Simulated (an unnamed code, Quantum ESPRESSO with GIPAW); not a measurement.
# Al5C3N: NMR parameters from first principles, part 2 of 2

Wanted: NMR shieldings and quadrupolar couplings for each site of Al5C3N.

Quantum ESPRESSO with GIPAW; PBEsol.

So far. Step 3 (GIPAW: job nmr): An axis of order three or more runs through Al(1), Al(2), Al(3), N, C(1) and C(2), so two principal values coincide and the skew is ±1. In this run the largest span is that of Al(3) (site symmetry -6m2), with principal values 418.2, 563.3 and 563.3 ppm.

**4. Electric field gradients**

Level of this step: DFT, PBEsol, plane-wave PAW, default files, scalar-relativistic, field gradients (unnamed code).

27Al and 14N have a quadrupole moment, which couples to the field gradient and broadens the lines. The gradient is a property of the ground-state density and needs no response; it is taken from a second code that counts the whole PAW charge. C_Q = eQV_zz/h, with Q = 0.1466 barn for 27Al, 0.02044 barn for 14N.

This step: DFT, PBEsol, plane-wave PAW, default files (PAW set soft_2), scalar-relativistic, field gradients (unnamed code), on the same atoms.

input.yaml

```yaml
crystal:
  lattice:
    - [3.3456618768, 0.0, 0.0]
    - [-1.6728309384, 2.8974281778, 0.0]
    - [0.0, 0.0, 20.971456]
  atoms:
    - { symbol: Al, position: [0.0, 0.0, 0.6538795708] }
    - { symbol: Al, position: [0.0, 0.0, 0.1538795708] }
    - { symbol: Al, position: [0.66666667, 0.33333333, 0.5479203833] }
    - { symbol: Al, position: [0.33333333, 0.66666667, 0.0479203833] }
    - { symbol: Al, position: [0.66666667, 0.33333333, 0.9520796167] }
    - { symbol: Al, position: [0.33333333, 0.66666667, 0.4520796167] }
    - { symbol: Al, position: [0.0, 0.0, 0.8461204292] }
    - { symbol: Al, position: [0.0, 0.0, 0.3461204292] }
    - { symbol: Al, position: [0.33333333, 0.66666667, 0.25] }
    - { symbol: Al, position: [0.66666667, 0.33333333, 0.75] }
    - { symbol: "N", position: [0.0, 0.0, 0.25] }
    - { symbol: "N", position: [0.0, 0.0, 0.75] }
    - { symbol: C, position: [0.0, 0.0, 0.5] }
    - { symbol: C, position: [0.0, 0.0, 0.0] }
    - { symbol: C, position: [0.66666667, 0.33333333, 0.8598084111] }
    - { symbol: C, position: [0.33333333, 0.66666667, 0.3598084111] }
    - { symbol: C, position: [0.33333333, 0.66666667, 0.1401915889] }
    - { symbol: C, position: [0.66666667, 0.33333333, 0.6401915889] }
kpoints:
  mp_grid: { grid: [10, 10, 2] }
scf:
  occupations: { method: fixed }
hamiltonian:
  xc: pbesol
  pseudopotentials: { kind: paw, frozen_core: stored }
output:
  forces: false
  stress: false
  efg: { quadrupole_moments_barn: { Al: 0.1466, "N": 0.02044 } }
  write_density: true
  write_potential: true
  elf: true
  volumetric_format: npy
```

Started as:

```sh
$ dft run input.yaml --threads 4 --pin off --max-ram 16384MiB --backend cpu --events-out ev --progress --plain --runs-dir out
```

Output:

```text
[... set-up, SCF cycles and energies left out ...]
--- PAW observables at the nuclei: V_zz in 10²¹ V/m², potentials from the cell's mean, atoms counted from 1 ---
  atom   1  Al V_zz =    +4.417176   η = 0.0000   by run symmetry: allowed   C_q = +15.6579 MHz
  atom   2  Al V_zz =    +4.417176   η = 0.0000   by run symmetry: allowed   C_q = +15.6579 MHz
  atom   3  Al V_zz =    -3.633291   η = 0.0000   by run symmetry: allowed   C_q = -12.8792 MHz
  atom   4  Al V_zz =    -3.633291   η = 0.0000   by run symmetry: allowed   C_q = -12.8792 MHz
  atom   5  Al V_zz =    -3.633291   η = 0.0000   by run symmetry: allowed   C_q = -12.8792 MHz
  atom   6  Al V_zz =    -3.633291   η = 0.0000   by run symmetry: allowed   C_q = -12.8792 MHz
  atom   7  Al V_zz =    +4.417176   η = 0.0000   by run symmetry: allowed   C_q = +15.6579 MHz
  atom   8  Al V_zz =    +4.417176   η = 0.0000   by run symmetry: allowed   C_q = +15.6579 MHz
  atom   9  Al V_zz =    +1.912634   η = 0.0000   by run symmetry: allowed   C_q = +6.7799 MHz
  atom  10  Al V_zz =    +1.912634   η = 0.0000   by run symmetry: allowed   C_q = +6.7799 MHz
  atom  11  N  V_zz =    -1.362055   η = 0.0000   by run symmetry: allowed   C_q = -0.6732 MHz
  atom  12  N  V_zz =    -1.362055   η = 0.0000   by run symmetry: allowed   C_q = -0.6732 MHz
  atom  13  C  V_zz =    -0.582824   η = 0.0000   by run symmetry: allowed
  atom  14  C  V_zz =    -0.582824   η = 0.0000   by run symmetry: allowed
  atom  15  C  V_zz =    +1.298936   η = 0.0000   by run symmetry: allowed
  atom  16  C  V_zz =    +1.298936   η = 0.0000   by run symmetry: allowed
  atom  17  C  V_zz =    +1.298936   η = 0.0000   by run symmetry: allowed
  atom  18  C  V_zz =    +1.298936   η = 0.0000   by run symmetry: allowed
--- Band table (eV; the first three rows and the last of 28) ---
  k-point 0: bands = ["-8.0436", "-8.0424", "-5.1876", "-5.1239", "-3.9196", "-3.4471", "-3.3031", "-2.7848", "0.9335", "1.8158", "2.1963", "4.0604", "4.2104", "4.7846", "4.7846", "4.7846", "4.7846", "6.2743", "6.5538", "7.0383", "7.0383", "7.0441", "7.0441", "7.8013", "7.9007", "7.9007", "7.9672", "7.9672", "8.0021", "8.0021", "8.0635", "8.0635", "10.7497", "11.4127", "11.6924", "11.8087", "12.7077", "12.8451", "13.6223", "13.8627", "13.8627", "13.8708", "13.8708", "13.9513", "15.3048", "15.3644", "15.3644", "15.3881", "15.4247", "15.4597"]
  k-point 1: bands = ["-8.0430", "-8.0430", "-5.1574", "-5.1574", "-3.7603", "-3.7603", "-2.9673", "-2.9673", "1.2281", "1.2281", "3.0257", "3.0257", "4.7847", "4.7847", "4.7847", "4.7847", "5.2873", "5.2873", "7.0413", "7.0413", "7.0413", "7.0413", "7.3721", "7.3721", "7.9247", "7.9247", "7.9247", "7.9247", "8.0422", "8.0422", "8.0422", "8.0422", "11.0473", "11.0473", "11.7857", "11.7857", "12.7821", "12.7821", "13.7884", "13.7884", "13.8668", "13.8668", "13.8668", "13.8668", "15.3141", "15.3141", "15.4063", "15.4063", "15.4063", "15.4063"]
  k-point 2: bands = ["-7.9527", "-7.9516", "-5.0445", "-4.9829", "-3.7894", "-3.3233", "-3.1991", "-2.6942", "1.0700", "1.9086", "2.2418", "3.7311", "4.0681", "4.3517", "4.6860", "4.6863", "4.9570", "6.1526", "6.2416", "6.3989", "6.4244", "6.8189", "6.8285", "7.3618", "7.4601", "7.5566", "7.6301", "7.7669", "7.7673", "7.8584", "7.9196", "8.0022", "11.2206", "11.8499", "11.9386", "12.2624", "12.8028", "13.0377", "13.2837", "13.3038", "14.1262", "14.2950", "14.3090", "14.3156", "14.4514", "14.8132", "14.8329", "15.3253", "15.6035", "15.6371"]
  k-point 27: bands = ["-6.7419", "-6.7419", "-2.2435", "-2.2435", "-1.8242", "-1.8242", "-1.5765", "-1.5765", "1.4646", "1.4646", "1.7886", "1.7886", "2.1103", "2.1103", "2.2382", "2.2382", "2.6040", "2.6040", "3.6900", "3.6900", "4.4000", "4.4000", "4.9084", "4.9084", "5.1745", "5.1745", "5.7036", "5.7036", "6.5028", "6.5028", "6.9355", "6.9355", "10.7837", "10.7837", "11.2510", "11.2510", "12.5832", "12.5832", "13.6907", "13.6907", "13.9838", "13.9838", "14.4297", "14.4297", "14.5515", "14.5515", "14.8896", "14.8896", "16.3015", "16.3015"]

[the lines on potentials at the nuclei are left out]
```

Wall time 5 s (4 threads of Arm Neoverse V1, shared host); peak memory 0.67 GiB; 19 s of CPU time.

Among nuclei of half-integer spin the second-order effect is largest for 27Al on Al(1) (spin 5/2, C_Q 15.66 MHz): at 9.4 T it moves the centre of gravity of the MAS line by -135 ppm from δ_iso, and by a quarter of that at twice the field, by δ_Q = −(3/40)(C_Q/ν0)²(1 + η²/3)[I(I+1) − 3/4]/[I²(2I−1)²] × 10⁶ ppm with ν0 = 104.4 MHz.

**5. Sites, surroundings and shifts**

A shielding is counted from the bare nucleus and a shift from a reference compound, with the opposite sign. Here the reference is a mean over several measured solids, with the slope held at one.

To turn shieldings into shifts, lines fitted to measured solids are used. 13C: δ = (162.2 − σ), zero at TMS, fitted to 6 measured values, from C, KHCO3, Li2CO3, MgCO3, Na2CO3 and SiC, with a scatter of 0.77 ppm r.m.s., on σ without the shape term. Kinds of site that fitted badly were split off after the misses were seen, so the scatter is that of the points kept.

Covalently bonded atoms count as neighbours within 1.18 times the sum of their radii. Otherwise a cation's neighbours lie within 1.2 times its shortest bond (1.3 for large cations, each anion's radius taken off where they differ), and an anion's are the cations that count it.

| site | atom no. | atoms in cell | surroundings | bonds (Å) | δ_iso (ppm) | C_Q (MHz) | η_Q |
| --- | --- | --- | --- | --- | --- | --- | --- |
| Al(1) | 1 | 4 | AlNC3 | 1.95 to 2.02 | - | 15.66 | 0.00 |
| Al(2) | 3 | 4 | AlC4 | 1.94 to 2.18 | - | -12.88 | 0.00 |
| Al(3) | 9 | 2 | AlN3C2 | 1.93 to 2.30 | - | 6.78 | 0.00 |
| N | 11 | 2 | bound to Al5 | 1.93 to 2.02 | - | -0.67 | 0.00 |
| C(1) | 13 | 2 | CAl6 | 2.177 | 65.1 | - | - |
| C(2) | 15 | 4 | CAl5 | 1.94 to 2.30 | 64.9 | - | - |

By surroundings the Al shieldings are 4-coordinate: 437.6 to 457.5; 5-coordinate: 514.9 ppm. By surroundings the C shifts are 5-coordinate: 64.9; 6-coordinate: 65.1 ppm.

Simulated spectrum, 13C MAS at 60 kHz, 20 T (214.2 MHz), lines broadened by 0.8 ppm; rigid lattice, with dipolar and J couplings left out: a single narrow line at 65.0 ppm.

At this broadening the 2 sites give 1 resolved isotropic line.

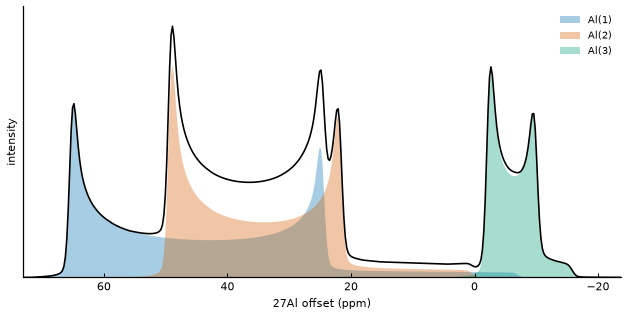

Simulated spectrum: 27Al fast MAS, 18.8 T (208.7 MHz), central transition to second order, lines broadened by 1.2 ppm; the axis counts ppm from the isotropic position of Al(3), as −Δσ; rigid lattice, with dipolar and J couplings and satellite transitions left out. Most prominent maxima (ppm: height): 64.9: 0.69, 48.9: 1.00, 24.9: 0.83, 22.1: 0.67, -2.7: 0.84, -9.6: 0.65.

**6. Summary of results**

```json
{
 "13C shift": "65.1, 64.9 ppm",
 "27Al shielding without shape term": "437.6, 457.5, 514.9 ppm",
 "27Al size of C_Q": "15.66, 12.88, 6.78 MHz",
 "15N shielding without shape term": "121.7 ppm",
 "14N size of C_Q": "0.67 MHz"
}
```

What this shows: 13C has 2 sites, in the ratio 1:2: C(1) (CAl6) at a shift of 65.1 and C(2) (CAl5) at a shift of 64.9 ppm. The closest two lie 0.20 ppm apart, less than the scatter of the reference line; errors within one crystal cancel in part, but their order is not certain. No sound run at another cutoff or mesh is at hand, so convergence rests on the f-sum rule and on experience with these files. This build of gipaw.x prints that it is not audited and that its numbers are no references by themselves. It also reports spline_ps as false although the input sets it; why was not traced. The field gradients use PAW files made for PBE.

[Banner, clock, file and message-heading lines were taken out of the pw.x and gipaw.x logs.]

[Logs are printed without paths, hosts, clocks, repeated set-up lines and the standing remarks that a program may print on its own settings, such as how far it seeks lower states.]

[Hosts, paths, dates, database ids (printed as entryN), source tags and the programs' standing remarks are cut or masked in the printed files.]

[Where no reference line passes its bar on scatter, no shift is given, so a measured shift of this compound may stand uncompared.]

[This study's Quantum ESPRESSO runs used a patched development version (8.0dev).]
